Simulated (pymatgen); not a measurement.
# X-ray and neutron powder patterns of ZnCdSeS

ZnCdSeS, trigonal, space group P3m1 (No. 156); a = 4.108 Å and c = 6.828 Å (computed by DFT). Both patterns were computed from this one structure by kinematic theory, for Cu Kα₁ radiation (1.5406 Å) and neutrons of 1.1545 Å (nuclear scattering alone). The axis Q = 4π sin θ/λ doesn’t depend on the wavelength, so lines of the same planes stand at the same place.

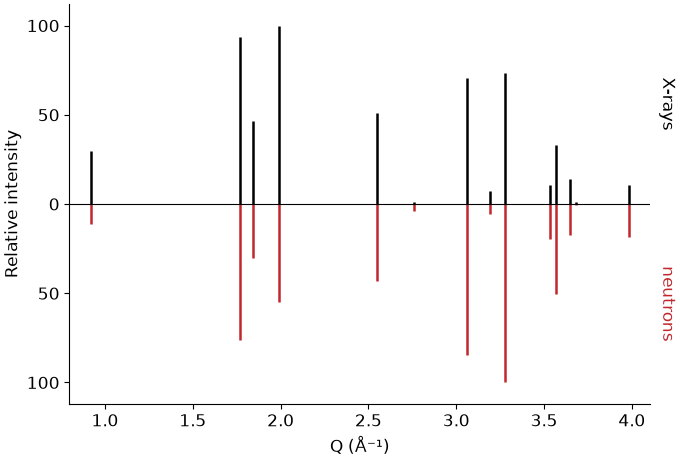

In the range that both cover, (101) (d = 3.155 Å) is the strongest line with X-rays and (013) (d = 1.917 Å) with neutrons. (013) goes from 74 % with X-rays to 100 % with neutrons. (101) goes from 100 % with X-rays to 55 % with neutrons. X-rays scatter from electrons, so Cd with 48 of them outweighs S with 16, and the atoms' scattering falls off towards high Q. Neutrons scatter from nuclei, without such a fall-off, and with scattering lengths that have nothing to do with the number of electrons: 4.9 fm for Cd, 8.0 fm for Se, 5.7 fm for Zn and 2.8 fm for S. The X-ray pattern was computed with B factors of 1.2 to 1.6 Å², the neutron pattern with the atoms at rest. Both patterns are scaled to their strongest line in the range shown; lines under about 0.5 % are missing. The run says nothing on whether this crystal structure is the stable one.

Wall times of the underlying runs (pymatgen, ZnCdSeS), all on 1 thread of Arm Neoverse V1, shared host:

| run | wall time |
| --- | --- |
| X-ray powder pattern | 1.4 s |
| neutron powder pattern | 1.5 s |
